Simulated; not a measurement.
# GeSb2Te4 (R3m): converging the G0W0 gap

How do accuracy and time trade against each other in G0W0 on GeSb2Te4 (R3m)?

Method: G0W0 on PBE, plane waves, PAW; PAW set soft_1.

### 1. Set-up

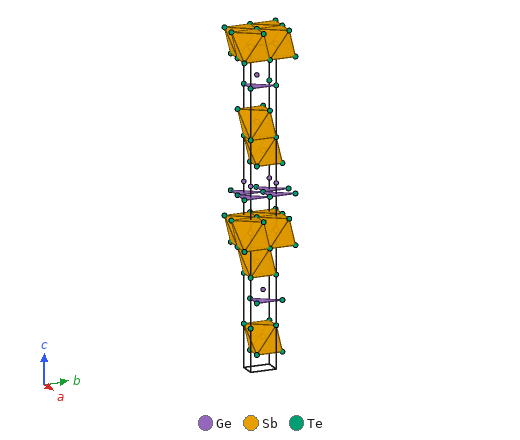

The cell as given, slightly off an axis (germanium purple, antimony orange, tellurium teal). This picture shows the conventional cell, with its axes. Bonds to atoms that aren't drawn are left out. Some periodic images of atoms are drawn too.

The cell and positions are those that the Materials Project relaxed with its own functionals (PBE, PBE+U or r2SCAN), kept fixed. Spin-orbit coupling is left out unless a step names it.

### 2. 168 empty bands, screening to 48 eV

Now the one-shot GW correction: screening in the RPA, then the self-energy of the levels asked for. This step takes PAW set soft_1 files.

File input.yaml:

```yaml
crystal:
  lattice:
    - [2.1547300807, 1.2440339921, 13.8970814052]
    - [-2.1547300807, 1.2440339921, 13.8970814052]
    - [0.0, -2.4880679842, 13.8970814052]
  atoms:
    - { symbol: Ge, position: [0.570457, 0.570457, 0.570457] }
    - { symbol: Sb, position: [0.426528, 0.426528, 0.426528] }
    - { symbol: Sb, position: [0.997988, 0.997988, 0.997988] }
    - { symbol: Te, position: [0.86977, 0.86977, 0.86977] }
    - { symbol: Te, position: [0.134165, 0.134165, 0.134165] }
    - { symbol: Te, position: [0.71137, 0.71137, 0.71137] }
    - { symbol: Te, position: [0.289721, 0.289721, 0.289721] }
kpoints:
  mp_grid: { grid: [4, 4, 4] }
hamiltonian:
  xc: pbe
  pseudopotentials: { kind: paw, paw: { folder: soft_1 } }
scf:
  occupations: { method: fixed }
gw:
  n_empty_bands: 168
  ecut_chi: 48
  qp_bands: [v2, c2]
  qp_kpoints: band_edges
  screening: { model: contour_deformation }
```

On the command line:

```console
dft run input.yaml --threads 2 --pin off --max-ram 73728MiB --backend cuda --events-out ev --progress --plain --runs-dir out --devices 1 --max-vram 13GiB
```

Numbers of over 12 decimals in the logs are rounded to 6 here.

The log of the run:

```text
GPUs: using 1 of 1 available (devices: 1).
Engine: dft, x86_64-unknown-linux-gnu
Pseudopotentials: kind: paw
Pseudopotential: Ge, paw, valence charge 14, recommended cutoff 420 eV (normal), soft_1/Ge.paw
Pseudopotential: Sb, paw, valence charge 15, recommended cutoff 420 eV (normal), soft_1/Sb.paw
Pseudopotential: Te, paw, valence charge 16, recommended cutoff 420 eV (normal), soft_1/Te.paw
Functional definition: PBE
  parameter kappa = 0.804
  parameter beta = 0.066725
  exchange = pbe_x(kappa = kappa, mu = beta*pi^2/3)
  correlation = pbe_c(beta = beta)
device memory: the entry about to start is reckoned to put 4.2 GiB on a device that reports 46.7 GiB free (of which the cap on the GPU budget leaves the run 13.0 GiB)
GPU FFT provider: cuFFT
GPU libraries: cuBLAS 13.8.2, cuFFT 12.4.0, cuSOLVER 12.3.4
Crystal: 7 atoms, lattice volume = 223.512 Å³
Basis set: ecut = 420 eV, 4337 PW (Γ)
Bands: 65, of which v1, the nominal top of the filled ones, is band 54 counted from 1 (53 counted from 0)
Symmetry: 6 space group operations
Space group: R3m (ITA 160), of the structure as read, at distance tolerance 6.1e-5 Å
k-points: 13 of 64 (time reversal used)
Non-local potential: Ge, projectors of the file, l = 0: 2, l = 1: 2, l = 2: 3, l = 3: 1
Non-local potential: Sb, projectors of the file, l = 0: 2, l = 1: 2, l = 2: 2, l = 3: 1
Non-local potential: Te, projectors of the file, l = 0: 2, l = 1: 2, l = 2: 2, l = 3: 1
PAW form: soft (Blöchl's): semilocal exchange-correlation on the pseudo side does not see the compensation charge
PAW one-centre angular grid: Ge, 590 points (default); XC on 64 Gauss nodes
PAW one-centre angular grid: Sb, 590 points (default); XC on 64 Gauss nodes
PAW one-centre angular grid: Te, 590 points (default); XC on 64 Gauss nodes
Initial density: superposition of atomic densities (chi_scale 0.1, normalization cell, long waves kept (reshape's long-wave potential 0.10 eV rms))
Initial wavefunctions: pseudopotential atomic-orbital guess
GPU buffer pool allocated for 884736 grid points (all kernels)
GPU transforms: local potential and band sums: pruned to the plane-wave sphere, on 96×96×96
Functional: x = pbe(κ = 0.804, μ = 0.219515), c = pbe(β = 0.066725)
SCF iter   1: F=—  HF=-45185.349752 eV  |F-HF|=—  |Δ(HF+E_count)|=         —  Δρ=1.49e-2  dr2=1.91e0  ethr=3.10e-3  ⟨swp⟩=5.0  Hψ=2753  notcnv=0  defer=109
preconditioner: auto → Resta (q_TF=auto, 2.417 Å⁻¹)  ε∞=4.5  [insulator: Δε(μ)=0.449 eV  Ē_g=8.183 eV  n_scr=58 (ndim 8)  ℏωp=15.3 eV  f_vac=0.008  ε∞_Penn≈4.5]
SCF iter   2: F=—  HF=-45185.197010 eV  |F-HF|=—  |Δ(HF+E_count)|=   1.53e-1  Δρ=8.87e-3  dr2=5.55e-1  ethr=1.77e-3  ⟨swp⟩=2.7  Hψ=1037  notcnv=0  defer=107
SCF iter   3: F=—  HF=-45185.164235 eV  |F-HF|=—  |Δ(HF+E_count)|=   3.28e-2  Δρ=5.59e-3  dr2=1.45e-1  ethr=5.14e-4  ⟨swp⟩=2.8  Hψ=980  notcnv=0  defer=114
SCF iter   4: F=—  HF=-45185.158458 eV  |F-HF|=—  |Δ(HF+E_count)|=   5.78e-3  Δρ=2.13e-3  dr2=1.39e-2  ethr=1.34e-4  ⟨swp⟩=2.2  Hψ=924  notcnv=0  defer=117
SCF iter   5: F=—  HF=-45185.159994 eV  |F-HF|=—  |Δ(HF+E_count)|=   1.54e-3  Δρ=6.62e-4  dr2=8.33e-3  ethr=1.28e-5  ⟨swp⟩=2.8  Hψ=1001  notcnv=0  defer=117
SCF iter   6: F=—  HF=-45185.159724 eV  |F-HF|=—  |Δ(HF+E_count)|=   2.70e-4  Δρ=2.65e-4  dr2=2.66e-4  ethr=7.72e-6  ⟨swp⟩=2.0  Hψ=857  notcnv=0  defer=117
SCF iter   7: F=—  HF=-45185.159884 eV  |F-HF|=—  |Δ(HF+E_count)|=   1.60e-4  Δρ=1.05e-4  dr2=3.97e-5  ethr=2.46e-7  ⟨swp⟩=2.0  Hψ=1109  notcnv=0  defer=107
SCF iter   8: F=—  HF=-45185.159923 eV  |F-HF|=—  |Δ(HF+E_count)|=   3.92e-5  Δρ=4.14e-5  dr2=5.32e-6  ethr=3.67e-8  ⟨swp⟩=2.0  Hψ=1158  notcnv=0  defer=57
SCF iter   9: F=—  HF=-45185.159928 eV  |F-HF|=—  |Δ(HF+E_count)|=   4.59e-6  Δρ=1.46e-5  dr2=5.62e-7  ethr=4.92e-9  ⟨swp⟩=2.0  Hψ=1218  notcnv=0  defer=59
SCF iter  10: F=-45185.159929 eV  HF=-45185.159929 eV  |F-HF|=1.02e-7  |Δ(HF+E_count)|=   8.07e-7  Δρ=5.23e-6  dr2=6.34e-8  ethr=9.26e-11  ⟨swp⟩=14.3  Hψ=4160  notcnv=0
SCF 1 converged in 10 iterations: F = -45185.159929 eV  dr2 = 6.34e-8
  greatest PAW one-centre occupation: 0.998 electrons in one spin orbital (limit 2), on the Ge atom at site 0 (counted from 0), in its partial waves of l = 2
device memory: the entry about to start is reckoned to put 4.7 GiB (of the 4.8 GiB reckoned in all, the device holds 0.1 GiB already) on a device that reports 46.6 GiB free (of which the cap on the GPU budget leaves the run 12.9 GiB)
NSCF: frozen V_eff on 13 k-points
the band table was solved once the SCF had ended and its energy, with any forces and stress, was formed, with the checks that follow a solve (3668 applications of the Hamiltonian). They found nothing against the state; the energy, forces and stress were not computed again (output.eigenvalues in the input reference)
device memory: the entry about to start is reckoned to put 3.7 GiB on a device that reports 46.7 GiB free (of which the cap on the GPU budget leaves the run 13.0 GiB)
NSCF: frozen V_eff on 13 k-points
G₀W₀ screening: q 1/13
[... further progress lines ...]
device memory: the entry about to start is reckoned to put 1.6 GiB on a device that reports 43.2 GiB free (of which the cap on the GPU budget leaves the run 13.0 GiB)
NSCF: frozen V_eff on 1 k-points
device memory: the entry about to start is reckoned to put 1.6 GiB on a device that reports 43.0 GiB free (of which the cap on the GPU budget leaves the run 13.0 GiB)
NSCF: frozen V_eff on 1 k-points
device memory: the entry about to start is reckoned to put 1.6 GiB on a device that reports 43.0 GiB free (of which the cap on the GPU budget leaves the run 13.0 GiB)
NSCF: frozen V_eff on 1 k-points
SCF converged after 10 iterations
Free energy (F): -45185.159929 eV
Harris-Foulkes:  -45185.159929 eV  (|F-HF|=1.02e-7)
Internal energy: -45185.159929 eV  (E = F + TS)
E sigma→0 (E₀):  -45185.159929 eV
Fermi energy:    8.787930 eV
--- Per-component energies (eV) ---
  E_band       = -1568.085043
  E_kinetic    = 1099.004704
  E_local      = -12150.322224  (includes V_loc(G=0)·N_el)
  E_nonlocal   = 1250.495456
  E_hartree    = 5725.120671
  E_xc         = -759.049314
  E_vxc        = -653.205903  (∫ρ·V_xc dr)
  E_paw        = -29771.062102  (= ΣΔE_a)
  E_vpaw       = -2564.295253  (= ΣTr[D̂ρ^β])
  E_aug_tail   = 0.000646  (compensation charges beyond the density's cutoff)
  E_ewald      = -10579.347766
  E_smearing   = -0.000000  (= −TS)
  E_closure    = 0.000000  (closes the sum)
  Σ components = -45185.159929   (vs F -45185.159929, Δ=0.00e0)
--- Band table (eV; the first three rows and the last of 13) ---
  k-point 0: bands = [... 50 lower, 7.5097, 7.5097, 7.8538, 8.7055, 9.2994, 9.2994, 9.3196, 10.1213, ... 7 higher]
  k-point 1: bands = [... 50 lower, 7.1409, 7.5153, 8.0116, 8.2396, 9.7485, 9.7993, 10.1642, 10.7113, ... 7 higher]
  k-point 2: bands = [... 50 lower, 7.0901, 7.2406, 7.4883, 7.7816, 9.5347, 9.7710, 10.0037, 10.6713, ... 7 higher]
  k-point 12: bands = [... 50 lower, 7.6283, 7.6283, 7.6347, 8.7879, 9.1943, 9.1943, 9.2575, 10.2489, ... 7 higher]
--- G₀W₀: contour deformation, 7 samples at zero and on the imaginary axis and 1 off it, 64 q-points, 168 empty bands' worth ---
  eigenvalues of the whole cell's RPA ε∞ on this k-mesh (on a slab, of 1 + 4πα/V) = 41.4853, 41.4853, 41.9961; static W/v taken at q = 0 is 0.025773
  gw.qp_kpoints: band_edges: 11 of 13 stored k-points solved, in 1 pass; an edge of the gap read off the rows below is read off those points alone
    valence top: of the k-points left out ik 4 came nearest to being solved in a further pass, in band 54 (counted from 1, as in the quasiparticle table): it holds the edge there only if its correction is more favourable than any solved in that band by at least 0.729 eV; those differ by 0.122 eV
    conduction bottom: of the k-points left out ik 4 came nearest to being solved in a further pass, in band 55 (counted from 1, as in the quasiparticle table): it holds the edge there only if its correction is more favourable than any solved in that band by at least 0.746 eV; those differ by 0.098 eV
    ik  band        ε_KS         Σx   Σc(E_QP)       V_xc       Z   E_QP_lin       E_QP  E_QP is
     0    53      7.8538   -14.2681     0.5493   -14.0202  0.7558     8.1574     8.1552  root
     0    54      8.7055   -13.0969    -0.0822   -13.4337  0.7446     8.9587     8.9601  root
     0    55      9.2994   -10.1583    -2.5917   -13.0530  0.7374     9.6092     9.6024  root
     0    56      9.2994   -10.1583    -2.5917   -13.0530  0.7374     9.6092     9.6024  root
     1    53      8.0116   -14.2011     0.8338   -13.5435  0.7297     8.1867     8.1878  root
     1    54      8.2396   -13.7105     0.6866   -13.1934  0.7259     8.4083     8.4091  root
     1    55      9.7485   -10.7132    -2.6372   -13.7074  0.7306    10.1168    10.1054  root
     1    56      9.7993   -10.4243    -2.7065   -13.4734  0.7325    10.1512    10.1419  root
     2    53      7.4883   -14.2113     1.2652   -13.0652  0.7173     7.6064     7.6073  root
     2    54      7.7816   -14.0980     0.7714   -13.4969  0.7343     7.9506     7.9518  root
     2    55      9.5347    -9.3491    -2.5834   -12.1953  0.7561     9.8000     9.7975  root
     2    56      9.7710    -9.8876    -2.8373   -13.0284  0.7278    10.0807    10.0744  root
     3    53      7.7720   -14.1273     1.0807   -13.1877  0.7254     7.9125     7.9131  root
     3    54      8.3665   -14.5085     0.7236   -13.9995  0.7327     8.5789     8.5811  root
     3    55      9.6043    -9.9515    -2.6722   -12.9485  0.7419     9.9358     9.9291  root
     3    56      9.8628   -10.3750    -2.7716   -13.4891  0.7292    10.2146    10.2052  root
     6    53      7.4659   -15.1557     1.5811   -13.6625  0.7240     7.5535     7.5538  root
     6    54      8.3512   -14.0808     0.4976   -13.7738  0.7416     8.5408     8.5419  root
     6    55      9.1710    -9.8551    -2.4072   -12.5654  0.7565     9.4781     9.4742  root
     6    56      9.6806    -9.8824    -2.6800   -12.8697  0.7428     9.9935     9.9880  root
     7    53      7.7660   -14.4487     0.6952   -14.0352  0.7460     8.0466     8.0477  root
     7    54      8.7461   -12.8486    -0.2504   -13.3711  0.7469     9.0170     9.0183  root
     7    55      9.2436   -10.0704    -2.5701   -12.9389  0.7398     9.5479     9.5420  root
     7    56      9.2436   -10.0704    -2.5701   -12.9389  0.7398     9.5479     9.5420  root
[...]
11    53      8.0763   -14.7135     0.8900   -14.0022  0.7401     8.2541     8.2550  root
    11    54      8.3027   -14.7368     0.8521   -14.0748  0.7412     8.4919     8.4929  root
    11    55      9.6791    -9.7281    -2.6493   -12.6878  0.7482     9.9941     9.9895  root
    11    56      9.7447    -9.6277    -2.7717   -12.7200  0.7488    10.0710    10.0653  root
    12    53      7.6347   -14.6963     0.9278   -14.0153  0.7328     7.8789     7.8815  root
    12    54      8.7879   -12.5753    -0.4275   -13.2939  0.7491     9.0778     9.0790  root
    12    55      9.1943   -10.0003    -2.5520   -12.8477  0.7416     9.4944     9.4896  root
    12    56      9.1943   -10.0003    -2.5520   -12.8477  0.7416     9.4944     9.4896  root
```

Wall time 75 s (1 × NVIDIA H100 80GB HBM3 (shared by 6 runs) with 2 threads of AMD EPYC 7R13 (Zen 3), shared host); peak memory 1.6 GiB.

Numbers from this step:

| Item | Value |
| --- | --- |
| bands summed | 222 |
| RPA ε∞ on this mesh (eigenvalues) | 41.49, 41.49, 42.00 |
| plane waves in the screening matrix | 183 |
| q-points in the mesh | 64 |
| G0W0 gap on the mesh | 0.3952 eV |
| k of the valence top | -0.5, -0.5, -0.5 |
| k of the conduction bottom | 0, -0.5, -0.5 |
| starting gap on the mesh | 0.3831 eV |
| Z at the valence top | 0.7491 |
| Z at the conduction bottom | 0.7565 |
| least direct G0W0 gap on the computed points | 0.4106 eV |

The gap on the mesh goes from 0.38 eV to 0.40 eV, a correction of +0.01 eV. Between the two edge states, bare exchange in place of the xc potential would open the gap by 1.99 eV, and correlation takes back 1.98 eV.

[end of part 1 of 2]

[Paths, hosts, dates, memory and timing lines, banners, echoed tables and standing remarks are left out of the program output.]

[Logs are printed without paths, hosts, clocks, repeated set-up lines and the standing remarks that a program may print on its own settings, such as how far it seeks lower states.]

[Runs of the session that timed out or met a known fault of the program may be left out.]

[Cells called generated may have been cut or substituted from an entry of the Crystallography Open Database or the Materials Project.]

[Hosts, paths, dates, database ids (printed as entryN), source tags and the programs' standing remarks are cut or masked in the printed files.]
